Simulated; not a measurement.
# Ru on the Si site in SiO₂: how the atoms around it move

Ru on the Si site in SiO₂, a crystal with space group P3₁21: charge state −1, in a supercell of 72 atoms whose total spin moment was set to 1 μB. The atoms were relaxed with r²SCAN.

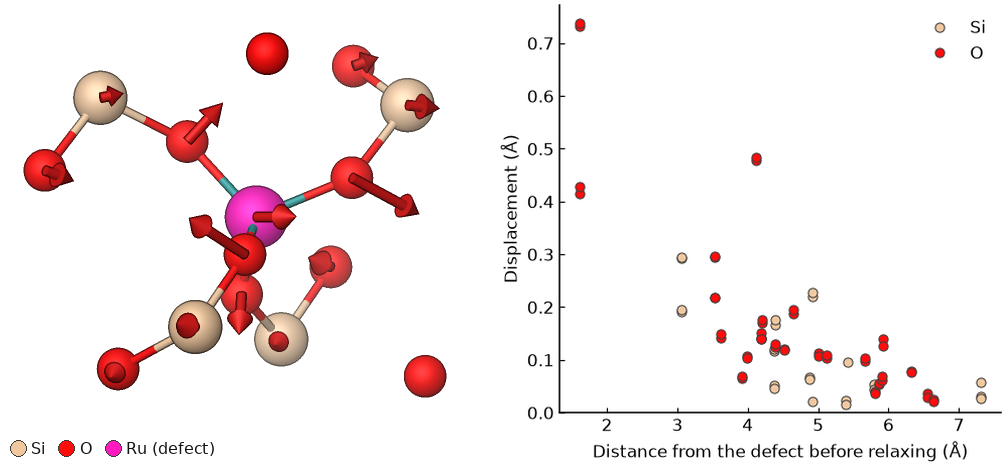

Left: the surroundings of the defect before relaxing, with arrows 2 times as long as the displacements. Right: how far each other atom moves.

The nearest neighbours of the Ru atom are four O. Their distance from it grows from 1.61 to 1.95 Å on average. Most of their motion is sideways. Ru itself leaves the site's centre by 0.45 Å. The largest displacement of another atom is 0.74 Å; beyond 4.9 Å, half the shortest distance between a defect and its periodic image, no atom moves by more than 0.23 Å.

Run time: 12 min on 4 threads of Arm Neoverse V1, shared host (relaxation of atoms, r2SCAN, spin-polarised, Si23RuO48, 72 atoms, charge -1, k-mesh 1×1×1, cutoff 500 eV).
